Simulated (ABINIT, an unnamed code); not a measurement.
# Converging GW for HgS (Cinnabar) in ABINIT

Aim: raise bands and screening cutoff together for HgS (Cinnabar) and follow gap and time.

Program: ABINIT 10.8.3. Level of theory: PBE and many-body steps on it, plane waves. Results are calculated unless marked as measured.

## (1) The structure

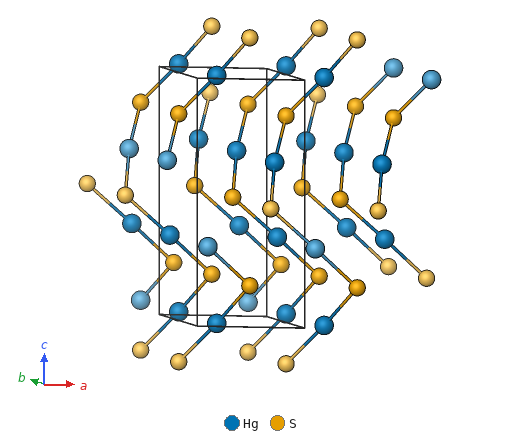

The cell as given, slightly off an axis (mercury blue, sulfur orange). 2×2×1 cells are drawn. Some periodic images of atoms are drawn too.

The cell and positions come from the Crystallography Open Database and are kept as given unless a step says otherwise. Spin-orbit coupling is left out unless a step names it.

## (2) Empty states on the mesh, 3×3×2 mesh, 506 bands

This step: ABINIT 10.8.3; DFT, PBE, plane waves, norm-conserving pseudopotentials.

The sums over transitions need many empty states on a uniform mesh; this step solves for them.

The input, run.abi:

```
acell 3*1.0 Angstrom
rprim 
  4.145000000008 -0.000000000002 0.000000000000
  -2.072500000002 3.589675298694 0.000000000000
  0.000000000000 0.000000000000 9.496000000000
ntypat 2
znucl 80 16
natom 6
typat 1 1 1 2 2 2
xred 
  0.719800000000 0.000000000000 0.666666666667
  0.000000000000 0.719800000000 0.333333333333
  0.280200000000 0.280200000000 0.000000000000
  0.488900000000 0.000000000000 0.166666666667
  0.000000000000 0.488900000000 0.833333333333
  0.511100000000 0.511100000000 0.500000000000
pp_dirpath "pseudos"
pseudos "Hg.upf, S.upf"
ecut 29
ngkpt 3 3 2
nshiftk 1
shiftk 0 0 0
kptopt 1
chksymbreak 0
iscf -2
irdden 1
istwfk *1
nband 506
nbdbuf 46
tolwfr 1e-09
nstep 60
prtvol 0
indata_prefix "in"
outdata_prefix "out"
tmpdata_prefix "tmp"
```

Run with:

```console
> OMP_NUM_THREADS=1 mpirun -n 8 abinit run.abi > log
```

Numbers of over 12 decimals in the logs are rounded to 6 here.

What it wrote:

```text
.Version 10.8.3 of ABINIT. v10.8.2 released Aug 2026.

 Symmetries : space group P3_2 2 1 (#154); Bravais hP (primitive hexag.)
[... echo of the input left out ...]
== DATASET  1 ==================================================================
-   mpi_nproc: 8, omp_nthreads: 1 (-1 if OMP is not activated)
-    --> not optimal distribution: autoparal keyword recommended in input file <--

--- !DatasetInfo
iteration_state: {dtset: 1, }
dimensions: {natom: 6, nkpt: 6, mband: 506, nsppol: 1, nspinor: 1, nspden: 1, mpw: 7195, }
cutoff_energies: {ecut:  29.0, pawecutdg:  -1.0, }
[...]
4.47357    4.47357    4.49967    4.50285    4.50949    4.50953    4.51933    4.53512
   4.55020    4.55068    4.55802    4.55878    4.57137    4.57281    4.57646    4.58954
   4.60453    4.60634
 prteigrs : prtvol=0 or 1, do not print more k-points.

== END DATASET(S) ==============================================================
================================================================================

 -outvars: echo values of variables after computation  --------
            nband         506
             nkpt           6
          spgroup         154
 [... the other variables as echoed above ...]

 Calculation completed.
```

It took 4.6 min on 8 MPI ranks of Arm Neoverse V2, shared host; peak memory 0.97 GiB; 36 min of CPU time.

This step gave:

```
gap                                                           : 1.441 eV
k of the valence top                                          : 0, 0, 0
k of the conduction bottom                                    : 0, 0, 0
least direct gap                                              : 1.441 eV
k points computed                                             : 6
lowest point of the top converged band, above the valence top : 110.6524 eV
```

On this mesh the gap is 1.441 eV.

The density comes from a self-consistent run that is not shown.

## (3) Screening, 3×3×2 mesh, 91 bands, screening to 76.2 eV

The RPA dielectric matrix is built and inverted for each q.

This step: RPA screening on PBE, plane waves, norm-conserving pseudopotentials.

Changes to run.abi since step 2:

```diff
@@ -24,10 +24,11 @@
 chksymbreak 0
-iscf -2
-irdden 1
 istwfk *1
-nband 506
-nbdbuf 46
-tolwfr 1e-09
-nstep 60
-prtvol 0
+occopt 1
+irdwfk 1
+optdriver 3
+nband 91
+ecuteps 2.8
+inclvkb 2
+awtr 1
+symchi 1
 indata_prefix "in"
```

What it wrote:

```text
.Version 10.8.3 of ABINIT. v10.8.2 released Aug 2026.

 Symmetries : space group P3_2 2 1 (#154); Bravais hP (primitive hexag.)
[... echo of the input left out ...]
== DATASET  1 ==================================================================
-   mpi_nproc: 8, omp_nthreads: 1 (-1 if OMP is not activated)

--- !DatasetInfo
iteration_state: {dtset: 1, }
dimensions: {natom: 6, nkpt: 6, mband: 91, nsppol: 1, nspinor: 1, nspden: 1, mpw: 7195, }
cutoff_energies: {ecut:  29.0, pawecutdg:  -1.0, }
electrons: {nelect:   7.80000000E+01, charge:   0.00000000E+00, occopt:   1.00000000E+00, tsmear:   1.00000000E-02, }

 SCREENING: Calculation of the susceptibility and dielectric matrices

 Based on a program developped by R.W. Godby, V. Olevano, G. Onida, and L. Reining.
 Incorporated in ABINIT by V. Olevano, G.-M. Rignanese, and M. Torrent.
.Using double precision arithmetic ; gwpc =  8

[... cell and pseudopotentials left out ...]
--------------------------------------------------------------------------------

 ==== K-mesh for the wavefunctions ====
 Number of points in the irreducible wedge :     6
[... list of points left out ...]
 Together with  6 symmetry operations and time-reversal symmetry
 yields    18 points in the full Brillouin Zone.

 ==== Q-mesh for the screening function ====
 Number of points in the irreducible wedge :     6
[... list of points left out ...]
 Together with  6 symmetry operations and time-reversal symmetry
 yields    18 points in the full Brillouin Zone.

 setmesh: FFT mesh size selected  =    24x   24x   60
          total number of points  =        34560

 vcoul_init : cutoff-mode = AUXILIARY_FUNCTION
 q-points for optical limit:   1
     1)      0.000010    0.000020    0.000030

- screening: taking advantage of time-reversal symmetry
- Maximum band index for partially occupied states nbvw = 39
- Remaining bands to be divided among processors   nbcw = 52
- Number of bands treated by each node ~6

 Number of electrons calculated from density =   78.0000; Expected =   78.0000
 average of density, n =  0.081805
 r_s =    1.4290
 omega_plasma =   27.5895 [eV]

 calculating chi0 at frequencies [eV] :
  1    0.000000E+00    0.000000E+00
  2    0.000000E+00    2.758954E+01

--------------------------------------------------------------------------------
  q-point number  1        q = ( 0.000000, 0.000000, 0.000000) [r.l.u.]
--------------------------------------------------------------------------------
[... chi0 elements left out ...]
 For q-point:  0.000010 0.000020 0.000030
  dielectric constant =   8.4960
  dielectric constant without local fields =   9.7564

  Average fulfillment of the sum rule on Im[epsilon] for q-point    1 :     36.76  [%]
[... wings left out ...]
  q-point number  2        q = ( 0.333333, 0.000000, 0.000000) [r.l.u.]
--------------------------------------------------------------------------------
[... chi0 elements left out ...]
  Average fulfillment of the sum rule on Im[epsilon] for q-point    2 :     38.08  [%]

 [... 4 further q-points ...]
```

Run time: 24 s. Hardware: 8 MPI ranks; peak memory 2.4 GiB; 3.2 min of CPU time.

Numbers from this step:

```yaml
eps_infinity_with_local_fields_on_this_mesh_along_the_program_s_q_direction: 8.496
the_same_without_local_fields: 9.756
plasma_frequency: 27.59 eV
plane_waves_in_the_screening_matrix: 199
```

Local fields lower ε∞ by 13 %. On a Γ-centred mesh this coarse the value itself is usually too large, while a short band sum pulls it down.

## (4) 91 bands, 76.2 eV

The self-energy is evaluated for the states that the input lists, and the levels follow from it, in one-shot runs by the linearised quasiparticle equation.

This step: G0W0 on PBE, plane waves, norm-conserving pseudopotentials.

Changes to run.abi since step 3:

```diff
@@ -27,8 +27,15 @@
 irdwfk 1
-optdriver 3
+optdriver 4
 nband 91
+gwcalctyp 0
+ecutsigx 29
+symsigma 1
+nkptgw 1
+kptgw 
+  0.0000000000 0.0000000000 0.0000000000
+bdgw 
+  38 42
 ecuteps 2.8
-inclvkb 2
-awtr 1
-symchi 1
+irdscr 1
+ppmodel 1
 indata_prefix "in"
```

What it wrote:

```text
.Version 10.8.3 of ABINIT. v10.8.2 released Aug 2026.

 Symmetries : space group P3_2 2 1 (#154); Bravais hP (primitive hexag.)
[... echo of the input left out ...]
== DATASET  1 ==================================================================
-   mpi_nproc: 8, omp_nthreads: 1 (-1 if OMP is not activated)

--- !DatasetInfo
iteration_state: {dtset: 1, }
dimensions: {natom: 6, nkpt: 6, mband: 91, nsppol: 1, nspinor: 1, nspden: 1, mpw: 7195, }
cutoff_energies: {ecut:  29.0, pawecutdg:  -1.0, }
electrons: {nelect:   7.80000000E+01, charge:   0.00000000E+00, occopt:   1.00000000E+00, tsmear:   1.00000000E-02, }

 SIGMA: Calculation of the GW corrections

 Based on a program developped by R.W. Godby, V. Olevano, G. Onida, and L. Reining.
 Incorporated in ABINIT by V. Olevano, G.-M. Rignanese, and M. Torrent.
.Using double precision arithmetic ; gwpc =  8

[... cell and pseudopotentials left out ...]
--------------------------------------------------------------------------------

 ==== K-mesh for the wavefunctions ====
 Number of points in the irreducible wedge :     6
[... list of points left out ...]
 Together with  6 symmetry operations and time-reversal symmetry
 yields    18 points in the full Brillouin Zone.

 ==== Q-mesh for screening function ====
 Number of points in the irreducible wedge :     6
[... list of points left out ...]
 Together with  6 symmetry operations and time-reversal symmetry
 yields    18 points in the full Brillouin Zone.

 vcoul_init : cutoff-mode = AUXILIARY_FUNCTION
 q-points for optical limit:   1
     1)      0.000010    0.000020    0.000030
 setmesh: FFT mesh size selected  =    36x   36x   90
          total number of points  =       116640

 Number of electrons calculated from density =   78.0000; Expected =   78.0000
 average of density, n =  0.081805
 r_s =    1.4290
 omega_plasma =   27.5895 [eV]

 === KS Band Gaps ===
  >>>> For spin  1
   Minimum direct gap =   1.4408 [eV], located at k-point      :   0.0000  0.0000  0.0000
   Fundamental gap    =   1.4408 [eV], Top of valence bands at :   0.0000  0.0000  0.0000
                                       Bottom of conduction at :   0.0000  0.0000  0.0000
 SIGMA fundamental parameters:
 PLASMON POLE MODEL  1
 number of plane-waves for SigmaX                 7195
 number of plane-waves for SigmaC and W            199
 number of plane-waves for wavefunctions          7195
 number of bands                                    91
 number of independent spin polarizations            1
 number of spinorial components                      1
 number of k-points in IBZ                           6
 number of q-points in IBZ                           6
 number of symmetry operations                       6
 number of k-points in BZ                           18
 number of q-points in BZ                           18
 number of frequencies for dSigma/dE                 9
 frequency step for dSigma/dE [eV]                0.25
 number of omega for Sigma on real axis              0
 max omega for Sigma on real axis  [eV]           0.00
 zcut for avoiding poles [eV]                     0.10

 EPSILON^-1 parameters (SCR file):
 dimension of the eps^-1 matrix on file            199
 dimension of the eps^-1 matrix used               199
 number of plane-waves for wavefunctions          7195
 number of bands                                    91
 number of q-points in IBZ                           6
 number of frequencies                               2
 number of real frequencies                          1
 number of imag frequencies                          1

 matrix elements of self-energy operator (all in [eV])

 Perturbative Calculation

--- !SelfEnergy_ee
iteration_state: {dtset: 1, }
kpoint     : [   0.000,    0.000,    0.000, ]
spin       : 1
KS_gap     :    1.441
QP_gap     :    2.300
Delta_QP_KS:    0.860
data: !SigmaeeData |
     Band     E0 <VxcDFT>   SigX SigC(E0)      Z dSigC/dE  Sig(E)    E-E0       E
       38   5.528 -14.925 -17.528   2.889   0.788  -0.269 -14.700   0.226   5.754
       39   5.528 -14.925 -17.528   2.889   0.788  -0.269 -14.700   0.226   5.754
       40   6.969 -14.971 -11.802  -1.827   0.808  -0.237 -13.886   1.085   8.054
       41   8.914 -11.785  -7.668  -2.876   0.819  -0.221 -10.768   1.017   9.931
       42   8.914 -11.785  -7.668  -2.876   0.819  -0.221 -10.768   1.017   9.931

== END DATASET(S) ==============================================================
================================================================================

 -outvars: echo values of variables after computation  --------
           etotal      0.0000000000E+00
            nband          91
             nkpt           6
          spgroup         154
 [... the other variables as echoed above ...]

 Calculation completed.
```

Run time: 3.8 s. Hardware: 8 MPI ranks; peak memory 1.4 GiB; 29 s of CPU time.

Numbers from this step:

```yaml
g0w0_gap_on_the_points_computed: 2.300 eV
starting_gap_on_the_mesh: 1.441 eV
k_of_the_valence_top: 0, 0, 0
k_of_the_conduction_bottom: 0, 0, 0
z_at_the_valence_top: 0.788
z_at_the_conduction_bottom: 0.808
least_direct_g0w0_gap_on_the_computed_points: 2.300 eV
```

The gap on the mesh goes from 1.44 eV to 2.30 eV, a correction of +0.86 eV.

## (5) Screening, 3×3×2 mesh, 211 bands, screening to 141.5 eV

This step: RPA screening on PBE, plane waves, norm-conserving pseudopotentials.

Changes to run.abi since step 4:

```diff
@@ -27,15 +27,8 @@
 irdwfk 1
-optdriver 4
-nband 91
-gwcalctyp 0
-ecutsigx 29
-symsigma 1
-nkptgw 1
-kptgw 
-  0.0000000000 0.0000000000 0.0000000000
-bdgw 
-  38 42
-ecuteps 2.8
-irdscr 1
-ppmodel 1
+optdriver 3
+nband 211
+ecuteps 5.2
+inclvkb 2
+awtr 1
+symchi 1
 indata_prefix "in"
```

What it wrote:

```text
.Version 10.8.3 of ABINIT. v10.8.2 released Aug 2026.

 Symmetries : space group P3_2 2 1 (#154); Bravais hP (primitive hexag.)
[... echo of the input left out ...]
== DATASET  1 ==================================================================
-   mpi_nproc: 8, omp_nthreads: 1 (-1 if OMP is not activated)

--- !DatasetInfo
iteration_state: {dtset: 1, }
dimensions: {natom: 6, nkpt: 6, mband: 211, nsppol: 1, nspinor: 1, nspden: 1, mpw: 7195, }
cutoff_energies: {ecut:  29.0, pawecutdg:  -1.0, }
electrons: {nelect:   7.80000000E+01, charge:   0.00000000E+00, occopt:   1.00000000E+00, tsmear:   1.00000000E-02, }

 SCREENING: Calculation of the susceptibility and dielectric matrices

 Based on a program developped by R.W. Godby, V. Olevano, G. Onida, and L. Reining.
 Incorporated in ABINIT by V. Olevano, G.-M. Rignanese, and M. Torrent.
.Using double precision arithmetic ; gwpc =  8

[... cell and pseudopotentials left out ...]
--------------------------------------------------------------------------------

 ==== K-mesh for the wavefunctions ====
 Number of points in the irreducible wedge :     6
[... list of points left out ...]
 Together with  6 symmetry operations and time-reversal symmetry
 yields    18 points in the full Brillouin Zone.

 ==== Q-mesh for the screening function ====
 Number of points in the irreducible wedge :     6
[... list of points left out ...]
 Together with  6 symmetry operations and time-reversal symmetry
 yields    18 points in the full Brillouin Zone.

 setmesh: FFT mesh size selected  =    27x   27x   72
          total number of points  =        52488

 vcoul_init : cutoff-mode = AUXILIARY_FUNCTION
 q-points for optical limit:   1
     1)      0.000010    0.000020    0.000030

- screening: taking advantage of time-reversal symmetry
- Maximum band index for partially occupied states nbvw = 39
- Remaining bands to be divided among processors   nbcw = 172
- Number of bands treated by each node ~21

 Number of electrons calculated from density =   78.0000; Expected =   78.0000
 average of density, n =  0.081805
 r_s =    1.4290
 omega_plasma =   27.5895 [eV]

 calculating chi0 at frequencies [eV] :
  1    0.000000E+00    0.000000E+00
  2    0.000000E+00    2.758954E+01

--------------------------------------------------------------------------------
  q-point number  1        q = ( 0.000000, 0.000000, 0.000000) [r.l.u.]
--------------------------------------------------------------------------------
[... chi0 elements left out ...]
 For q-point:  0.000010 0.000020 0.000030
  dielectric constant =   8.5200
  dielectric constant without local fields =   9.9005

  Average fulfillment of the sum rule on Im[epsilon] for q-point    1 :     70.12  [%]
[... wings left out ...]
  q-point number  2        q = ( 0.333333, 0.000000, 0.000000) [r.l.u.]
--------------------------------------------------------------------------------
[... chi0 elements left out ...]
  Average fulfillment of the sum rule on Im[epsilon] for q-point    2 :     71.57  [%]

 [... 4 further q-points ...]
```

Elapsed: 1.8 min, on 8 MPI ranks; peak memory 3.9 GiB; 14 min of CPU time.

Numbers from this step:

```
ε∞ with local fields, on this mesh, along the program's q direction : 8.52
the same without local fields                                       : 9.900
plasma frequency                                                    : 27.59 eV
plane waves in the screening matrix                                 : 493
```

[end of part 1 of 2]

[Paths, hosts, dates, memory and timing lines, banners, echoed tables and standing remarks are left out of the program output.]

[Logs are printed without paths, hosts, clocks, repeated set-up lines and the standing remarks that a program may print on its own settings, such as how far it seeks lower states.]

[Runs of the session that timed out or met a known fault of the program may be left out.]

[Hosts, paths, dates, database ids (printed as entryN), source tags and the programs' standing remarks are cut or masked in the printed files.]

[G0W0 gaps are taken among the corrected bands and points alone; a level outside them can change the order at an edge.]

[Where the unnamed code stands beside ABINIT at settings called matched, ABINIT's density can come from a denser mesh and the files from another edition; pairs whose starting gaps differed by over 0.03 eV were left out, so agreement reads better than it is.]
